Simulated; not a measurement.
**Cu: symmetry broken, then relaxed**

The task, for Cu: disturb the structure and relax it again.

Method: DFT PBEsol, scalar-relativistic, plane waves, PAW.

1 further run of the same task is left out (set aside as unsound or not needed).

## 1. The system as given

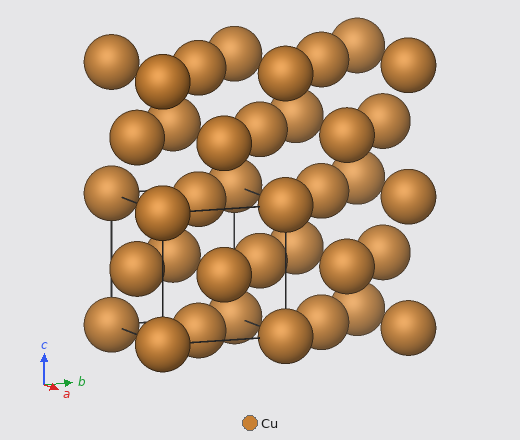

The starting structure, seen slightly off an axis (copper orange). 1×2×2 cells are drawn. Atoms on the faces are drawn again on the opposite ones. The cell drawn here is the conventional one.

Structure file:

```
Cu
1.0
     0.00000    1.78169    1.78169
     1.78169    0.00000    1.78169
     1.78169    1.78169    0.00000
Cu
1
Direct
  0.00000 0.00000 0.00000
```

It is the result of an earlier relaxation at this level (volume 11.31 Å³/atom; gap on the mesh: none (metal)).

## 2. The reference: the undisturbed cell on the scan's mesh

File input.yaml:

```yaml
crystal:
  lattice:
    - [0.0, 1.7816860089, 1.7816860089]
    - [1.7816860089, 0.0, 1.7816860089]
    - [1.7816860089, 1.7816860089, 0.0]
  atoms:
    - { symbol: Cu, position: [0.0, 0.0, 0.0] }
basis:
  ecutwfc: 420
kpoints:
  mp_grid: { grid: [16, 16, 16] }
hamiltonian:
  xc: pbesol
scf:
  occupations: { method: gaussian, width: 0.15 }
output:
  forces: true
  stress: true
  eigenvalues: true
```

Launch:

```console
$ dft run input.yaml --threads 1 --pin off --max-ram 2560MiB --backend cpu --events-out ev --progress --plain --runs-dir out
```

The log of the run (excerpt; [...] marks lines left out):

```text
Warning: RAYON_NUM_THREADS=1 ignored (pool sized by the plan → 1); use --threads N
[...]
Pseudopotentials: kind: paw
Pseudopotential: Cu, paw, valence charge 19, recommended cutoff 420 eV (normal), Cu.paw
Functional definition: PBEsol
[...]
Crystal: 1 atoms, lattice volume = 11.312 Å³
Basis set: ecut = 420 eV, 229 PW (Γ), exchange–correlation on 36×36×36 points (8 copies of the dense FFT grid, shifted against one another)
Bands: 14, of which v1, the nominal top of the filled ones, is band 10 counted from 1 (9 counted from 0)
Symmetry: 48 space group operations
Space group: Fm-3m (ITA 225), of the structure as read, at distance tolerance 2.2e-5 Å
k-points: 145 of 4096
[...]
SCF iter   1: F=—  HF=-6588.780093 eV  |F-HF|=—  |Δ(HF+E_count)|=         —  Δρ=2.03e-2  dr2=2.38e-2  ethr=1.77e-3  ⟨swp⟩=5.0  Hψ=9998  notcnv=0
[...]
SCF iter   6: F=-6588.774449 eV  HF=-6588.774449 eV  |F-HF|=9.09e-13  |Δ(HF+E_count)|=  1.66e-10  Δρ=1.10e-7  dr2=4.37e-13  ethr=2.04e-12  ⟨swp⟩=2.4  Hψ=6606  notcnv=0
[...]
SCF converged after 6 iterations
Free energy (F): -6588.774449 eV
[...]
E sigma→0 (E₀):  -6588.772681 eV
Entropy (-TS):   -0.003536 eV (-3.536 meV/atom)
Fermi energy:    17.508841 eV
[...]
--- Forces (eV/Å), atoms counted from 1 ---
  atom   1  Cu    -0.00000000    -0.00000000    -0.00000000
[...]
--- Stress (GPa, compression-positive) ---
        0.148393       0.000000       0.000000
        0.000000       0.148393      -0.000000
        0.000000       0.000000       0.148393
  P = ⅓ Tr σ = 0.1484 GPa (1.484 kbar)
--- Band table (eV; the first three rows and the last of 145) ---
  k-point 0: bands = ["-94.8254", "-52.2767", "-52.2767", "-52.2767", "7.7487", "14.3949", "14.3949", "14.3949", "15.2971", "15.2971", "40.4657", "43.2860", "43.2860", "43.2860"]
[...]
```

Wall time 0.95 s (1 thread of Intel Xeon Platinum 8559C (Emerald Rapids), shared host); peak memory 0.34 GiB.

The reference gives a free energy of -6588.7744 eV, pressure 0.15 GPa, largest force 0.000 eV/Å and gap on the mesh none (metal).

## 3. The disturbance

Cell sheared at random, sigma 0.1. Displacements in the unstrained cell, with the mean shift removed:

```tsv
atom	ux (Å)	uy (Å)	uz (Å)
Cu1	0.000	0.000	0.000
```

Strain (xx, yy, zz, yz, xz, xy; engineering shear): (0.1506, 0.0388, -0.1893, 0.1327, 0.0182, 0.0501).

## 4. Single point of the disturbed structure

File input.yaml:

```yaml
crystal:
  lattice:
    - [0.0608749745, 1.9690182822, 1.5625709576]
    - [2.0662006556, 0.1628681642, 1.4605777679]
    - [2.0945786373, 1.8954030742, 0.1344901825]
  atoms:
    - { symbol: Cu, position: [0.0, 0.0, 0.0] }
basis:
  ecutwfc: 420
kpoints:
  mp_grid: { grid: [16, 16, 16] }
hamiltonian:
  xc: pbesol
scf:
  occupations: { method: gaussian, width: 0.15 }
output:
  forces: true
  stress: true
  eigenvalues: true
  write_density: true
  write_potential: true
  elf: true
  volumetric_format: npy
```

Launch:

```console
$ dft run input.yaml --threads 1 --pin off --max-ram 2560MiB --backend cpu --events-out ev --progress --plain --runs-dir out
```

The log of the run (excerpt; [...] marks lines left out):

```text
Warning: RAYON_NUM_THREADS=1 ignored (pool sized by the plan → 1); use --threads N
[...]
[... 3 set-up lines as earlier in the session ...]
[...]
Crystal: 1 atoms, lattice volume = 10.896 Å³
Basis set: ecut = 420 eV, 215 PW (Γ), exchange–correlation on 36×36×40 points (8 copies of the dense FFT grid, shifted against one another)
Bands: 14, of which v1, the nominal top of the filled ones, is band 10 counted from 1 (9 counted from 0)
Symmetry: 2 space group operations
Space group: P-1 (ITA 2), of the structure as read, at distance tolerance 2.2e-5 Å
k-points: 2052 of 4096
[...]
SCF iter   1: F=—  HF=-6588.538673 eV  |F-HF|=—  |Δ(HF+E_count)|=         —  Δρ=1.92e-2  dr2=2.00e-2  ethr=1.77e-3  ⟨swp⟩=5.0  Hψ=143185  notcnv=0
[...]
SCF iter   6: F=-6588.533746 eV  HF=-6588.533746 eV  |F-HF|=5.46e-12  |Δ(HF+E_count)|=  8.00e-10  Δρ=2.18e-7  dr2=2.19e-12  ethr=1.75e-11  ⟨swp⟩=6.0  Hψ=139993  notcnv=0
[...]
SCF converged after 6 iterations
Free energy (F): -6588.533746 eV
[...]
E sigma→0 (E₀):  -6588.531879 eV
Entropy (-TS):   -0.003733 eV (-3.733 meV/atom)
Fermi energy:    18.387413 eV
[...]
--- Forces (eV/Å), atoms counted from 1 ---
  atom   1  Cu     0.00000000     0.00000000     0.00000000
[...]
--- Stress (GPa, compression-positive) ---
       -4.663801      -0.150853      -2.576678
       -0.150853      32.633954     -29.430234
       -2.576678     -29.430234      17.062965
  P = ⅓ Tr σ = 15.0110 GPa (150.110 kbar)
--- Band table (eV; the first three rows and the last of 2052) ---
  k-point 0: bands = ["-94.0765", "-51.5031", "-51.4955", "-51.4916", "8.3244", "14.1648", "15.1083", "15.4046", "16.2808", "16.5120", "40.4627", "42.9042", "43.3243", "44.7263"]
[...]
```

Wall time 13 s (1 thread of Intel Xeon Platinum 8559C (Emerald Rapids), shared host); peak memory 0.64 GiB.

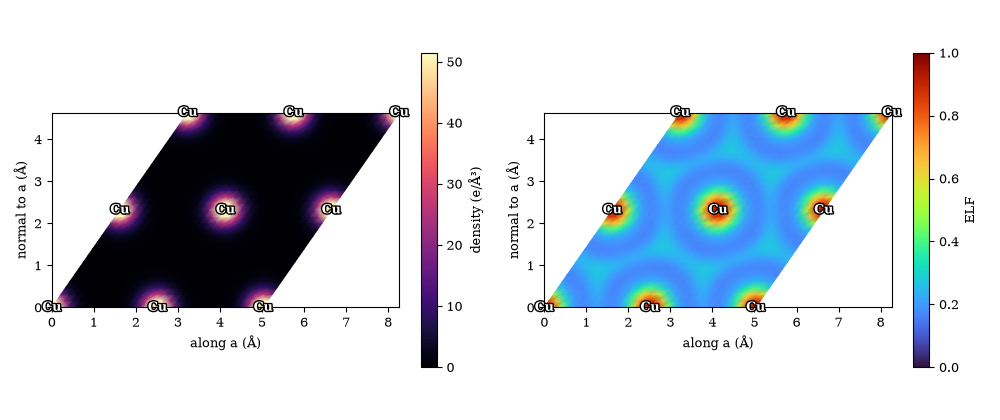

Density (left) and ELF (right) in a lattice plane of the grid's cell (edges 2.51 and 2.83 Å, at 0.000 of the third edge), which holds Cu. Only atoms in the plane are labelled; the density scale stops at 51.47 e/Å³. Both are smooth fields of the valence electrons: close to the nuclei they are not physical.

## 5. Relaxing from there

Changes to input.yaml since step 4:

```diff
@@ -19,5 +19,5 @@
   eigenvalues: true
-  write_density: true
-  write_potential: true
-  elf: true
-  volumetric_format: npy
+relax:
+  adjacent_minimum: "off"
+  f_tol: 0.01
+  max_steps: 80
```

Launch:

```console
$ dft run input.yaml --threads 1 --pin off --max-ram 2560MiB --backend cpu --events-out ev --progress --plain --runs-dir out
```

The log of the run (excerpt; [...] marks lines left out):

```text
Warning: output.stress: scf.convergence.dr2_threshold = 1e-7 eV (the SCF's general default) is looser than the 1e-10 eV advised for a printed stress (1e-10 eV for each atom of the cell: 1). What an SCF threshold leaves in a stress goes as its square root, and in the free energy as the [...]
Warning: RAYON_NUM_THREADS=1 ignored (pool sized by the plan → 1); use --threads N
[...]
[... 3 set-up lines as earlier in the session ...]
[...]
Crystal: 1 atoms, lattice volume = 10.896 Å³
Basis set: ecut = 420 eV, 215 PW (Γ), exchange–correlation on 36×36×40 points (8 copies of the dense FFT grid, shifted against one another)
Bands: 14, of which v1, the nominal top of the filled ones, is band 10 counted from 1 (9 counted from 0)
[... 2 set-up lines as earlier in the session ...]
k-points: 2052 of 4096
[...]
relax step   1: F+E_penalty+E_count = -6588.53374566 eV  Δ(F+E_penalty+E_count) = +0.000e0 eV  max|allowed force component| = 0.000e0 eV/Å  Δτ_max = 0.0000 Å  (6 SCF iters, accepted)
SCF converged after 6 iterations
Free energy (F): -6588.533746 eV
[...]
E sigma→0 (E₀):  -6588.531879 eV
Entropy (-TS):   -0.003733 eV (-3.733 meV/atom)
Fermi energy:    18.387413 eV
[...]
--- Forces (eV/Å), atoms counted from 1 ---
  atom   1  Cu     0.00000000     0.00000000     0.00000000
[...]
--- Stress (GPa, compression-positive) ---
       -4.663807      -0.150852      -2.576676
       -0.150852      32.633956     -29.430238
       -2.576676     -29.430238      17.062961
  P = ⅓ Tr σ = 15.0110 GPa (150.110 kbar)
--- Band table (eV; the first three rows and the last of 2052) ---
  k-point 0: bands = ["-94.0765", "-51.5031", "-51.4955", "-51.4916", "8.3244", "14.1648", "15.1083", "15.4046", "16.2808", "16.5120", "40.4627", "42.9042", "43.3243", "44.7263"]
[...]
--- Relaxed structure (1 steps of the walk, 1 accepted, 0 SCFs on fresh bases) ---
  F+E_penalty+E_count = -6588.53374566 eV   max|allowed force component| = 0.000e0 eV/Å
  atoms:
    - { symbol: Cu, position: [0.0, 0.0, 0.0] }
```

It took 12 s on 1 thread of Intel Xeon Platinum 8559C (Emerald Rapids), shared host; peak memory 0.66 GiB.

## 6. Breaking the symmetry

Cell sheared at random, sigma 0.1. Displacements in the unstrained cell, with the mean shift removed:

```tsv
atom	ux (Å)	uy (Å)	uz (Å)
Cu1	0.000	0.000	0.000
```

Strain (xx, yy, zz, yz, xz, xy; engineering shear): (0.0463, -0.0411, -0.0052, 0.0083, 0.0195, -0.0391).

## 7. Single point of the disturbed structure

File input.yaml:

```yaml
crystal:
  lattice:
    - [-0.0174546997, 1.7158315732, 1.77986617]
    - [1.8815576287, -0.0274785703, 1.7898900406]
    - [1.8292728713, 1.6735706865, 0.024806187]
  atoms:
    - { symbol: Cu, position: [0.0, 0.0, 0.0] }
basis:
  ecutwfc: 420
kpoints:
  mp_grid: { grid: [16, 16, 16] }
hamiltonian:
  xc: pbesol
scf:
  occupations: { method: gaussian, width: 0.15 }
output:
  forces: true
  stress: true
  eigenvalues: true
```

Launch:

```console
$ dft run input.yaml --threads 1 --pin off --max-ram 2560MiB --backend cpu --events-out ev --progress --plain --runs-dir out
```

The log of the run (excerpt; [...] marks lines left out):

```text
Warning: RAYON_NUM_THREADS=1 ignored (pool sized by the plan → 1); use --threads N
[...]
[... 3 set-up lines as earlier in the session ...]
[...]
Crystal: 1 atoms, lattice volume = 11.284 Å³
Basis set: ecut = 420 eV, 219 PW (Γ), exchange–correlation on 36×36×36 points (8 copies of the dense FFT grid, shifted against one another)
Bands: 14, of which v1, the nominal top of the filled ones, is band 10 counted from 1 (9 counted from 0)
[... 2 set-up lines as earlier in the session ...]
k-points: 2052 of 4096
[...]
SCF iter   1: F=—  HF=-6588.764852 eV  |F-HF|=—  |Δ(HF+E_count)|=         —  Δρ=2.05e-2  dr2=2.42e-2  ethr=1.77e-3  ⟨swp⟩=5.1  Hψ=143092  notcnv=0
[...]
SCF iter   6: F=-6588.759117 eV  HF=-6588.759117 eV  |F-HF|=0.00e0  |Δ(HF+E_count)|=  3.00e-10  Δρ=1.10e-7  dr2=5.39e-13  ethr=2.46e-12  ⟨swp⟩=2.5  Hψ=95346  notcnv=0
[...]
SCF converged after 6 iterations
Free energy (F): -6588.759117 eV
[...]
E sigma→0 (E₀):  -6588.757193 eV
Entropy (-TS):   -0.003847 eV (-3.847 meV/atom)
Fermi energy:    17.595045 eV
[...]
--- Forces (eV/Å), atoms counted from 1 ---
  atom   1  Cu     0.00000000     0.00000000     0.00000000
[...]
--- Stress (GPa, compression-positive) ---
       -2.418286       3.531132      -1.526914
        3.531132       3.295241      -0.919232
       -1.526914      -0.919232       2.171497
  P = ⅓ Tr σ = 1.0162 GPa (10.162 kbar)
--- Band table (eV; the first three rows and the last of 2052) ---
  k-point 0: bands = ["-94.7816", "-52.2364", "-52.2304", "-52.2263", "7.7853", "14.1646", "14.4668", "14.6894", "15.1413", "15.5351", "40.4311", "42.4482", "43.4023", "44.7442"]
[...]
```

Run time: 11 s. Hardware: 1 thread of Intel Xeon Platinum 8559C (Emerald Rapids), shared host; peak memory 0.67 GiB.

(Continued in part 2 of 2.)
